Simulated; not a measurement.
## K (Im-3m, 1 atom in the cell): heat capacity C_V against temperature, fitted and tested on a withheld row

The database entry behind the starting cell lists a temperature near 5 K, so it need not match the best structure at ambient conditions.

System: K (Im-3m, 1 atom in the cell), 1 K in the cell. Cell as run: a = 4.515, b = 4.515, c = 4.515 Å, angles 109.5, 109.5, 109.5°, 1 atoms. From the study “K (Im-3m, 1 atom in the cell): from the cell to its phonons”.

Method: DFT PBEsol, scalar-relativistic, plane waves, PAW; PAW set soft_1. Settings shared by all rows: cutoff 420 eV, 16×16×16 k-mesh, 4×4×4 q-mesh, Methfessel-Paxton occupations, smearing width 0.2 eV, PAW set soft 1. These are harmonic frequencies at zero temperature: anharmonic shifts, linewidths and thermal expansion are left out.

Harmonic thermodynamic functions per atom, from the density of states. Interpolated from a 4×4×4 q mesh.

Computed values, one withheld:

```csv
temperature (K),heat capacity C_V (J/mol-atom/K)
0,0.00
50,20.52
100,23.70
200,?
300,24.80
400,24.86
500,24.89
600,24.90
700,24.91
800,24.92
900,24.92
1000,24.93
```

**Question.** Fit the rows given and predict the heat capacity C_V at temperature = 200 K.

**Law.** At high temperature the harmonic heat capacity approaches 3R as C_V = 3R (1 − Θ²/20T² + b/T⁴), a parabola in 1/T², with Θ the second-moment Debye temperature. Only rows above 0.85 × 3R are used. In symbols, C_V = c0 + c1 w + c2 w², w = 10⁴/T², with heat capacity C_V in J/mol-atom/K.

**Fit.** Least squares on 9 rows gives c0 = 24.9379, c1 = -1.2445 and c2 = 0.0066814.

```csv
temperature (K),w,computed,fit,computed − fit
100,1,23.70,23.700,0.000
300,0.11111,24.80,24.800,0.000
400,0.0625,24.86,24.860,0.000
500,0.04,24.89,24.888,0.002
600,0.027778,24.90,24.903,-0.003
700,0.020408,24.91,24.913,-0.003
800,0.015625,24.92,24.918,0.002
900,0.012346,24.92,24.923,-0.003
1000,0.01,24.93,24.925,0.005
```

The intercept, 24.94, stands against 3R = 24.94 J/(mol K). From the linear term, Θ = √(−20 × 10⁴ c1 / c0) = 99.9 K.

**Prediction.** At temperature = 200 K, w = 0.25, so the law predicts 24.627 J/mol-atom/K. The computed value is 24.62 J/mol-atom/K, within one unit of its last digit of the prediction. The row lies between fitted rows, so this is an interpolation. The miss is of the size of the rounding of the printed values.

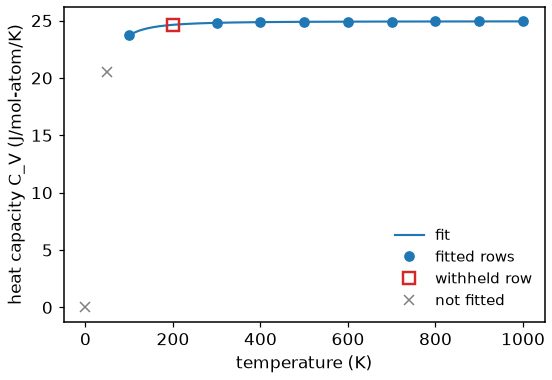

The rows, the fitted law and the withheld row.

Measured cost: 2.7 min on 4 threads of Arm Neoverse V2, shared host (DFPT phonons, PBEsol, K, 1 atom, k-mesh 16×16×16, cutoff 420 eV, q-mesh 4×4×4).

[Logs are printed without paths, hosts, clocks, repeated set-up lines and the standing remarks that a program may print on its own settings, such as how far it seeks lower states.]

[Hosts, paths, dates, database ids (printed as entryN), source tags and the programs' standing remarks are cut or masked in the printed files.]
